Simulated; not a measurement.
# Phonons of Al, coloured by their Grüneisen parameters

Aluminum (Al, space group Fm3̄m, No. 225), with a = 4.014 Å. Phonons computed with PBEsol by density-functional perturbation theory on 4 × 4 × 4 wavevectors (a plane-wave cutoff of 420 eV and 20 × 20 × 20 k-points).

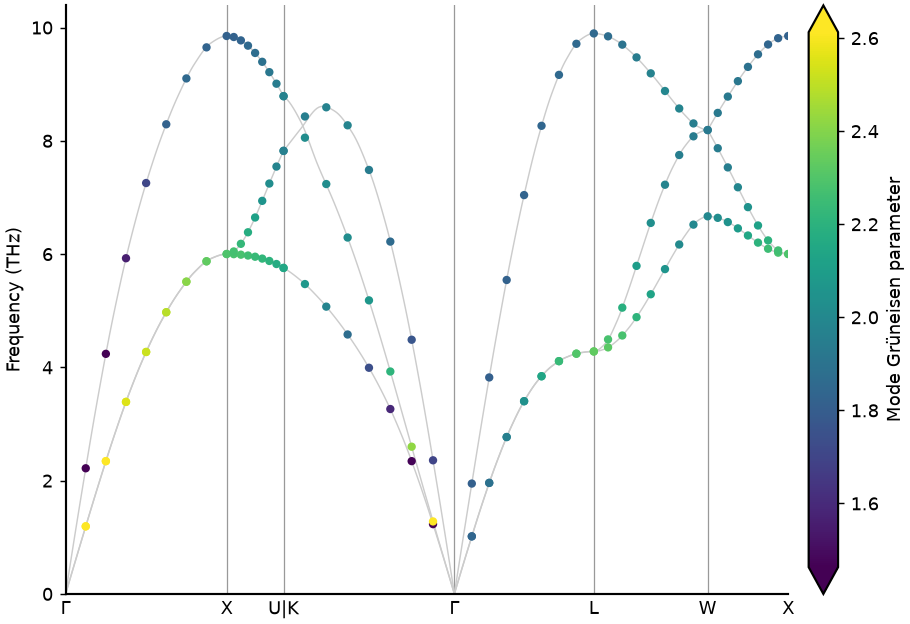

The Grüneisen parameter of a mode, −d ln ω / d ln V, tells how its frequency responds to a change of volume; here it comes from phonons at 98.5 and 101.5 % of the volume. Apart from Γ itself it runs on this path from 1.33 (between Γ and X, about 13 % of the way from Γ, 2.22 THz) to 2.68 (between Γ and X, about 13 % of the way from Γ, 1.19 THz). All the modes shown soften when the crystal expands.

Run time: 36 s on 4 threads of Arm Neoverse V2, shared host (DFPT phonons, PBEsol, Al, 1 atom, k-mesh 20×20×20, cutoff 420 eV, q-mesh 4×4×4).
